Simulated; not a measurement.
# Single-point calculation of Rb3FeF6 (part 1 of 2)

Rb3FeF6 (I4mm, 10 atoms in the cell), computed with DFT PBE+U, scalar-relativistic, plane waves, PAW, Ueff = 5.3 eV on Fe d, spin-polarised.

The structure derives from a Materials Project entry. Figures and captions count atoms from 1; the log counts them from 0 in places.

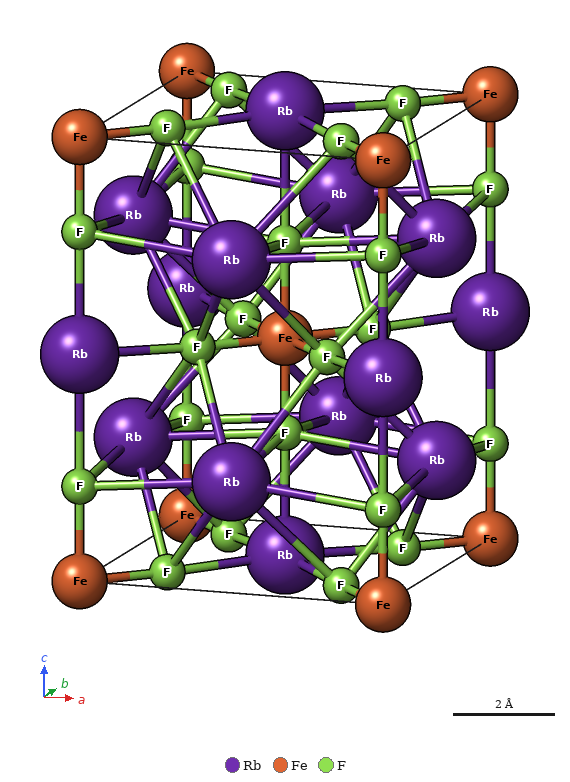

The structure as given in the input (ball-and-stick view of the cell 2 times as large as that of the calculation, set on its symmetry axes, seen slightly off an axis).

**The input**
```yaml
crystal:
  lattice:
    - [0.0, 4.5317748, 4.5317748]
    - [4.5317748, 0.0, 4.5317748]
    - [4.5317748, 4.5317748, 0.0]
  atoms:
    - { symbol: Rb, position: [0.25, 0.25, 0.25] }
    - { symbol: Rb, position: [0.75, 0.75, 0.75] }
    - { symbol: Rb, position: [0.4889667951, 0.5110332049, 0.5110332049], spin: 0.01 }
    - { symbol: Fe, position: [0.0, 0.0, 0.0], spin: 4.04 }
    - { symbol: F, position: [0.78654077, 0.21345923, 0.21345923], spin: 0.09 }
    - { symbol: F, position: [0.21345923, 0.78654077, 0.78654077], spin: 0.09 }
    - { symbol: F, position: [0.21345923, 0.78654077, 0.21345923], spin: 0.09 }
    - { symbol: F, position: [0.78654077, 0.21345923, 0.78654077], spin: 0.09 }
    - { symbol: F, position: [0.21345923, 0.21345923, 0.78654077], spin: 0.09 }
    - { symbol: F, position: [0.78654077, 0.78654077, 0.21345923], spin: 0.09 }
magnetization:
  spin_polarized: true
basis:
  ecutwfc: 420
  fft_grid_basis: typed
kpoints:
  mp_grid: { grid: [6, 6, 6] }
hamiltonian:
  xc: pbe
  hubbard: { sites: [{ species: Fe, l: d, u_eff: 5.3 }] }
  pseudopotentials: { kind: paw }
scf:
  occupations: { method: gaussian, width: 0.05 }
output:
  forces: true
  stress: true
  eigenvalues: true
  bader: true
  write_density: true
  volumetric_format: npy
  populations: true
```

Machine: 2 threads of Arm Neoverse N1, 98 GiB of memory available, shared host.

Run as:
```bash
dft run input.yaml --threads 2 --pin off --max-ram 4096MiB --backend cpu --events-out ev --progress --plain --runs-dir out
```

**What the program printed**
```
Warning: where an SCF of this run starts from atoms to list the orders of its open shells, Fe (site 3, from 0) starts with 4.00 μB on its 3d shell, in the place of the 4.04 μB that the deck gives it: its open shells can hold no more by Hund's first rule. To start from spheres of the given moment, type scf.initial_density.shell_occupations: []
Rb: projections on atomic orbitals take those of the free atom [Ar 3d10] 4s2 4p6 5s1, of charge +0.00 (hamiltonian.pseudopotentials.projection_atoms); the dataset's partial waves leave at most 2.5e-6 of an orbital's norm unspanned inside its sphere
Fe: projections on atomic orbitals take those of the free atom [Ne] 3s2 3p6 3d6 4s2, of charge +0.00 (hamiltonian.pseudopotentials.projection_atoms); the dataset's partial waves leave at most 1.1e-6 of an orbital's norm unspanned inside its sphere
F: projections on atomic orbitals take those of the free atom [He] 2s2 2p5, of charge +0.00 (hamiltonian.pseudopotentials.projection_atoms); the dataset's partial waves leave at most 1.6e-8 of an orbital's norm unspanned inside its sphere
Engine: dft, aarch64-unknown-linux-gnu
Pseudopotentials: kind: paw
Pseudopotential: Rb, paw, valence charge 9, recommended cutoff 420 eV (normal), Rb.paw
Pseudopotential: Fe, paw, valence charge 16, recommended cutoff 420 eV (normal), Fe.paw
Pseudopotential: F, paw, valence charge 7, recommended cutoff 420 eV (normal), F.paw
Functional definition: PBE
  parameter kappa = 0.804
  parameter beta = 0.06672455060314922
  exchange = pbe_x(kappa = kappa, mu = beta*pi^2/3)
  correlation = pbe_c(beta = beta)
Crystal: 10 atoms, lattice volume = 186.138 Å³
Basis set: ecut = 420 eV, 3695 PW (Γ), exchange–correlation on 90×90×90 points (8 copies of the dense FFT grid, shifted against one another)
Bands: 55, of which v1, the nominal top of the filled ones, is band 43 counted from 1 (42 counted from 0)
Symmetry: 8 space group operations
Space group: I4mm (ITA 107), of the structure as read, at distance tolerance 5.7e-5 Å
Magnetic group: BNS 107.227 (UNI 887), of the structure as read, at distance tolerance 5.7e-5 Å
k-points: 30 of 216 (time reversal used)
Non-local potential: Rb, projectors of the file, l = 0: 3, l = 1: 2, l = 2: 2
Non-local potential: Fe, projectors of the file, l = 0: 3, l = 1: 2, l = 2: 3, l = 3: 1
Non-local potential: F, projectors of the file, l = 0: 2, l = 1: 2, l = 2: 1
PAW form: soft (Blöchl's): semilocal exchange-correlation on the pseudo side does not see the compensation charge
PAW one-centre angular grid: Rb, 110 points (default); XC on 64 Gauss nodes
PAW one-centre angular grid: Fe, 590 points (default); XC on 64 Gauss nodes
PAW one-centre angular grid: F, 110 points (default); XC on 64 Gauss nodes
Initial density: superposition of atomic densities (chi_scale 0.1, normalization cell, long waves kept (reshape's long-wave potential 0.03 eV rms))
Starting moments: Σ|m| = 4.59 μB on 8 of 10 sites
Initial wavefunctions: pseudopotential atomic-orbital guess
Functional: x = pbe(κ = 0.804, μ = 0.2195149727645171), c = pbe(β = 0.06672455060314922)
SCF iter   1: F=—  HF=-19152.098080 eV  |F-HF|=—  |Δ(HF+E_count)|=         —  Δρ=1.89e-1 (↑8.89e-2 ↓1.89e-1)  dr2=1.24e2  dr2_m=6.01e0  M=3.678 μB ∫|m|=3.682 μB  β_m=0.30  ethr=3.10e-3  ⟨swp⟩=9.3  Hψ=15361  notcnv=0  defer=8
preconditioner: auto → Kerker (q_TF=auto, 2.394 Å⁻¹)  [metal: Δε(μ)=0.003 eV  Ē_g=12.972 eV  σ=0.050 eV  W_gap=0.04  n_scr=50 (ndim 8)  ℏωp=22.9 eV  f_vac=0.010  D(μ)=26.80/eV (n_scr^D=410)]
spin=Collinear: Kerker preconditioning applied to the charge; magnetization (m = ρ↑ − ρ↓) channel mixes plain (no charge-response kernel on spin).
SCF iter   2: F=—  HF=-19142.719023 eV  |F-HF|=—  |Δ(HF+E_count)|=    9.38e0  Δρ=7.57e-2 (↑2.60e-2 ↓7.57e-2)  dr2=1.30e1  dr2_m=2.90e0  M=5.000 μB ∫|m|=5.017 μB  β_m=0.30  ethr=3.10e-3  ⟨swp⟩=4.5  Hψ=9545  notcnv=0  defer=192
preconditioner: auto → Resta (q_TF=auto, 2.394 Å⁻¹)  ε∞=4.2  [insulator: Δε(μ)=1.847 eV  Ē_g=11.701 eV  σ=0.050 eV  W_gap=1.00  n_scr=50 (ndim 8)  ℏωp=20.9 eV  f_vac=0.013  D(μ)=0.00/eV (n_scr^D=0)  ε∞_Penn≈4.2]
spin=Collinear: Resta preconditioning applied to the charge; magnetization (m = ρ↑ − ρ↓) channel mixes plain (no charge-response kernel on spin).
SCF iter   3: F=—  HF=-19141.064715 eV  |F-HF|=—  |Δ(HF+E_count)|=    1.65e0  Δρ=5.04e-2 (↑2.15e-2 ↓5.04e-2)  dr2=5.90e0  dr2_m=1.73e0  M=5.000 μB ∫|m|=5.018 μB  β_m=0.30  ethr=3.10e-3  ⟨swp⟩=3.5  Hψ=7362  notcnv=0  defer=310
SCF iter   4: F=—  HF=-19140.125088 eV  |F-HF|=—  |Δ(HF+E_count)|=   9.40e-1  Δρ=3.30e-2 (↑3.30e-2 ↓1.23e-2)  dr2=1.07e0  dr2_m=7.08e-1  M=5.000 μB ∫|m|=5.009 μB  β_m=0.30  ethr=3.10e-3  ⟨swp⟩=4.0  Hψ=7255  notcnv=0  defer=334
SCF iter   5: F=—  HF=-19139.867205 eV  |F-HF|=—  |Δ(HF+E_count)|=   2.58e-1  Δρ=2.15e-2 (↑1.49e-2 ↓2.15e-2)  dr2=2.35e-1  dr2_m=5.22e-1  M=5.000 μB ∫|m|=5.019 μB  β_m=0.30  ethr=1.26e-3  ⟨swp⟩=3.5  Hψ=7068  notcnv=0  defer=353
SCF iter   6: F=—  HF=-19139.972936 eV  |F-HF|=—  |Δ(HF+E_count)|=   1.06e-1  Δρ=1.68e-2 (↑8.54e-3 ↓1.68e-2)  dr2=1.40e-1  dr2_m=2.62e-1  M=5.000 μB ∫|m|=5.021 μB  β_m=0.30  ethr=2.77e-4  ⟨swp⟩=2.9  Hψ=5488  notcnv=0  defer=350
SCF iter   7: F=—  HF=-19139.993130 eV  |F-HF|=—  |Δ(HF+E_count)|=   2.02e-2  Δρ=1.04e-2 (↑1.04e-2 ↓7.11e-3)  dr2=2.79e-2  dr2_m=1.23e-1  M=5.000 μB ∫|m|=5.019 μB  β_m=0.30  ethr=1.65e-4  ⟨swp⟩=3.0  Hψ=6187  notcnv=0  defer=350
Mixer restart at iter 7: flushing history
spin-set hold released at iteration 7 (site moments contracting): the magnetisation degrees of freedom join the quasi-Newton model from the next iteration; the mixer history was flushed
SCF iter   8: F=—  HF=-19140.009953 eV  |F-HF|=—  |Δ(HF+E_count)|=   1.68e-2  Δρ=6.68e-3 (↑6.68e-3 ↓6.33e-3)  dr2=2.45e-3  dr2_m=7.11e-2  M=5.000 μB ∫|m|=5.022 μB  β_m=0.63  ethr=3.28e-5  ⟨swp⟩=2.0  Hψ=5938  notcnv=0  defer=350
SCF iter   9: F=—  HF=-19140.046461 eV  |F-HF|=—  |Δ(HF+E_count)|=   3.65e-2  Δρ=2.82e-3 (↑2.82e-3 ↓2.24e-3)  dr2=2.55e-2  dr2_m=1.26e-3  M=5.000 μB ∫|m|=5.023 μB  β_m=0.55  ethr=2.89e-6  ⟨swp⟩=2.5  Hψ=6146  notcnv=0  defer=350
SCF iter  10: F=—  HF=-19140.040318 eV  |F-HF|=—  |Δ(HF+E_count)|=   6.14e-3  Δρ=2.54e-4 (↑1.61e-4 ↓2.54e-4)  dr2=1.42e-4  dr2_m=2.67e-5  M=5.000 μB ∫|m|=5.024 μB  β_m=0.74  ethr=2.89e-6  ⟨swp⟩=2.0  Hψ=6336  notcnv=0  defer=353
SCF iter  11: F=—  HF=-19140.040352 eV  |F-HF|=—  |Δ(HF+E_count)|=   3.44e-5  Δρ=8.44e-5 (↑5.37e-5 ↓8.44e-5)  dr2=1.98e-5  dr2_m=2.31e-6  M=5.000 μB ∫|m|=5.024 μB  β_m=0.84  ethr=1.67e-7  ⟨swp⟩=2.0  Hψ=5305  notcnv=0  defer=353
SCF iter  12: F=—  HF=-19140.040364 eV  |F-HF|=—  |Δ(HF+E_count)|=   1.17e-5  Δρ=4.38e-5 (↑4.38e-5 ↓4.23e-5)  dr2=7.06e-6  dr2_m=3.08e-7  M=5.000 μB ∫|m|=5.024 μB  β_m=0.78  ethr=2.33e-8  ⟨swp⟩=2.0  Hψ=5334  notcnv=0  defer=353
SCF iter  13: F=—  HF=-19140.040363 eV  |F-HF|=—  |Δ(HF+E_count)|=   7.14e-7  Δρ=1.04e-5 (↑6.81e-6 ↓1.04e-5)  dr2=4.91e-7  dr2_m=2.95e-8  M=5.000 μB ∫|m|=5.024 μB  β_m=0.88  ethr=8.30e-9  ⟨swp⟩=2.0  Hψ=5497  notcnv=0  defer=353
SCF iter  14: F=—  HF=-19140.040363 eV  |F-HF|=—  |Δ(HF+E_count)|=   7.94e-8  Δρ=5.96e-6 (↑4.89e-6 ↓5.96e-6)  dr2=1.42e-7  dr2_m=1.46e-9  M=5.000 μB ∫|m|=5.024 μB  β_m=0.81  ethr=1.18e-10  ⟨swp⟩=13.8  Hψ=17877  notcnv=0
SCF iter  15: F=-19140.040363 eV  HF=-19140.040363 eV  |F-HF|=1.53e-8  |Δ(HF+E_count)|=   1.89e-8  Δρ=2.43e-6 (↑1.89e-6 ↓2.43e-6)  dr2=2.80e-8  dr2_m=3.78e-10  M=5.000 μB ∫|m|=5.024 μB  ethr=1.18e-10  ⟨swp⟩=4.0  Hψ=9683  notcnv=0
SCF 1 converged in 15 iterations: F = -19140.040363 eV  dr2 = 2.80e-8
  greatest PAW one-centre occupation: 1.002 electrons in one spin orbital (limit 2), on the Fe atom at site 3 (counted from 0), in its partial waves of l = 1
```

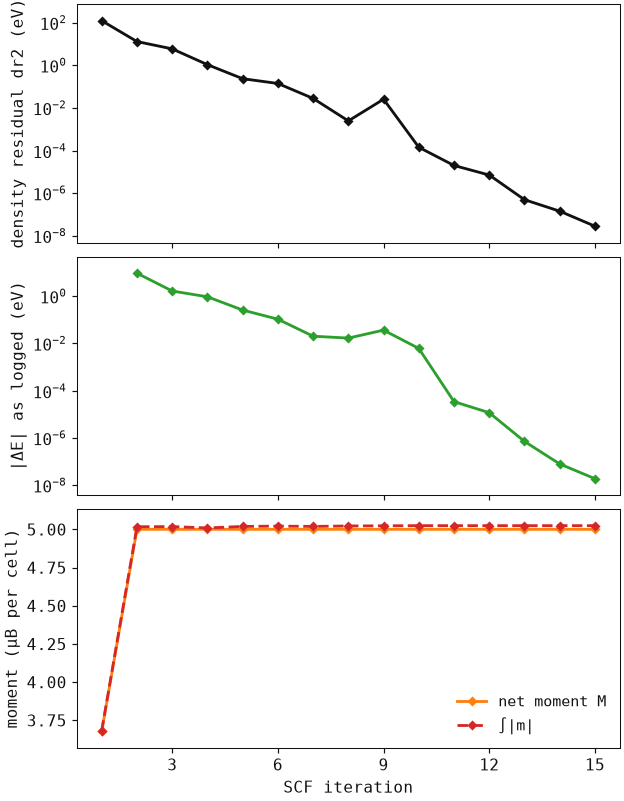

Convergence of the self-consistent field: density residual dr2, size of the energy change and magnetic moment against the SCF iteration. The residual comes down, with one marked jump up, by a factor of about 10, at step 9. The net moment goes from 3.7 to 5.0 μB per cell.

```
SCF converged after 15 iterations
Magnetization: 5.0000 μB (45.0000 up, 40.0000 down)
Absolute magnetization: 5.0239 μB (∫|ρ↑−ρ↓|, with the PAW one-centre terms)
Spin contamination: 0.0026 ħ² per cell (⟨S²⟩ above its minimum at these occupations)
Per-site moments (μB) at R_I (Å): [(0.0005437615219988214, 1.3288761367283857), (0.0005437615219986052, 1.3288761367283854), (0.007827590567149788, 1.03004404860187), (4.042754489355001, 0.7980630564566583), (0.0868254709738239, 0.7980630564566583), (0.08329748909302614, 0.7980630564566584), (0.0850889585810591, 0.7980630564566583), (0.08508895858105911, 0.7980630564566584), (0.08508895858105912, 0.7980630564566583), (0.0850889585810593, 0.7980630564566584)]
Free energy (F): -19140.040363 eV
Harris-Foulkes:  -19140.040363 eV  (|F-HF|=1.53e-8)
Internal energy: -19140.040363 eV  (E = F + TS)
E sigma→0 (E₀):  -19140.040363 eV
Fermi energy:    4.730390 eV
--- Per-component energies (eV) ---
  E_band       = -890.299323
  E_kinetic    = 2153.464297
  E_local      = -9858.032056  (includes V_loc(G=0)·N_el)
  E_nonlocal   = 1185.049704
  E_hartree    = 3809.341955
  E_xc         = -989.204442
  E_vxc        = -1176.848699  (∫ρ·V_xc dr)
  E_hubbard    = 1.513087  (on-site DFT+U / exact-exchange correction)
  E_vhub       = -11.908808  (the Hubbard potential's part of the band-sum identity)
  E_paw        = -10421.760010  (= ΣΔE_a)
  E_vpaw       = -800.726151  (= ΣTr[D̂ρ^β])
  E_aug_tail   = 0.014053  (compensation charges beyond the density's cutoff)
  E_ewald      = -5020.426951
  E_smearing   = -0.000000  (= −TS)
  E_closure    = 0.000000  (closes the sum)
  Σ components = -19140.040363   (vs F -19140.040363, Δ=0.00e0)
--- Forces (eV/Å), atoms counted from 1 ---
  atom   1  Rb     0.03367430     0.00000000    -0.00000000
  atom   2  Rb     0.03367430     0.00000000     0.00000000
  atom   3  Rb    -0.52251503    -0.00000000     0.00000000
  atom   4  Fe     0.14094875    -0.00000000     0.00000000
  atom   5  F      0.50604051     0.00000000     0.00000000
  atom   6  F     -0.11548216    -0.00000000     0.00000000
  atom   7  F     -0.01909902     0.36746841    -0.00000000
  atom   8  F     -0.01909902    -0.36746841    -0.00000000
  atom   9  F     -0.01909902     0.00000000     0.36746841
  atom  10  F     -0.01909902     0.00000000    -0.36746841
  max |Σ_I F_I| component: 5.54e-5 eV/Å
```

Timing: the run behind this (10 atoms in its input) needed 2.5 min (wall time) on 2 threads of Arm Neoverse N1. The machine was shared with other jobs. The program was a development build.
